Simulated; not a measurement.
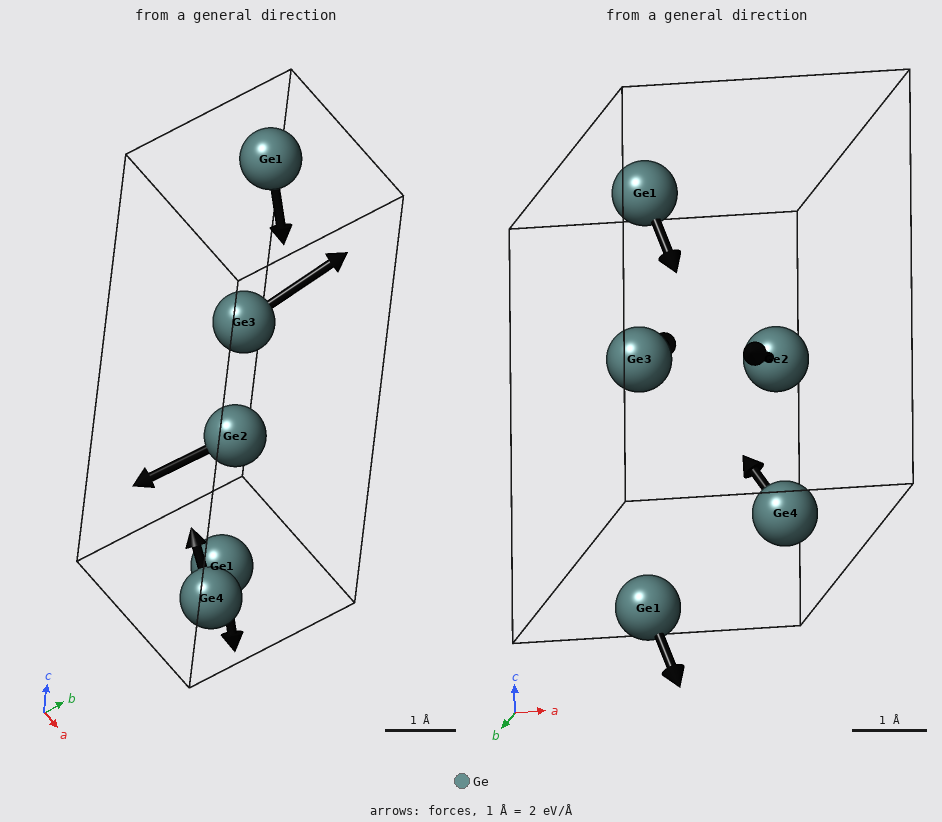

Shown here is a spheres-only view of the crystal, taken from two general directions. The cell (the run's own, in a reduced setting) is drawn as a box. The arrows are the computed forces on the atoms.

System: Ge. Method used: DFT PBEsol, scalar-relativistic, plane waves, PAW. It ran with plane waves up to 420 eV, k-points about 0.15 Å⁻¹ apart, Gaussian smearing of 0.15 eV, no spin polarisation.

**Could this be the end point of a relaxation?**

No. The atoms still feel forces of up to about 2.8 eV/Å, far above a usual threshold of 0.01 to 0.03 eV/Å.

The cell started as a structure listed in the Materials Project. The cell was then strained or its atoms displaced on purpose. The program was used for an electronic-structure calculation on it.

Timing: the PBEsol single point behind this (4 atoms in its input) needed 85 s of wall time on 2 threads of AMD EPYC 7R43 (Zen 3), with a peak memory of 1.4 GiB. The host was shared with other jobs. The program was a development build.
